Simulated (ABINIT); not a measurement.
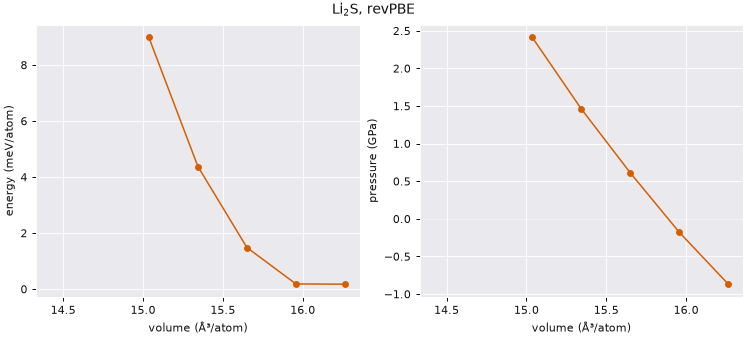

The plot gives the computed energy and pressure against volume for Li₂S, space group Fm-3m (No. 225).

Structure:
```
CELL_PARAMETERS angstrom
0.00000 2.84450 2.84450
2.84450 0.00000 2.84450
2.84450 2.84450 0.00000
ATOMIC_POSITIONS crystal
S 0.00000 0.00000 0.00000
Li 0.75000 0.75000 0.75000
Li 0.25000 0.25000 0.25000
```

Computed with ABINIT 10.8.3: plane-wave DFT, no spin polarisation; energies at scaled volumes of the given cell, shape and fractions fixed, counted from the fit's minimum, third-order Birch-Murnaghan fit. Level: revPBE.

k mesh 8×8×8; occupations Fermi–Dirac; smearing width 0.05 eV; potentials JTH PAW PBE v2.0; wave cutoff 544.2 eV; program settings ecut fine grid 1088.46 eV.

The points at volume 14.42 Å³/atom and 14.73 Å³/atom are left out of the plot. What values does the calculation give there?

```csv
volume (Å³/atom),energy (meV/atom),pressure (GPa)
14.42,24.13,4.56
14.73,15.51,3.44
```

Limits of the calculation: pressures at fixed basis lie under the slope of the energies.

Timing: the revPBE equation of state behind this (3 atoms in its input) took 75 s of wall time on one thread of Arm Neoverse V1. The command was `abinit run.abi > log 2>&1`. The host was shared with other jobs, which can slow a run.
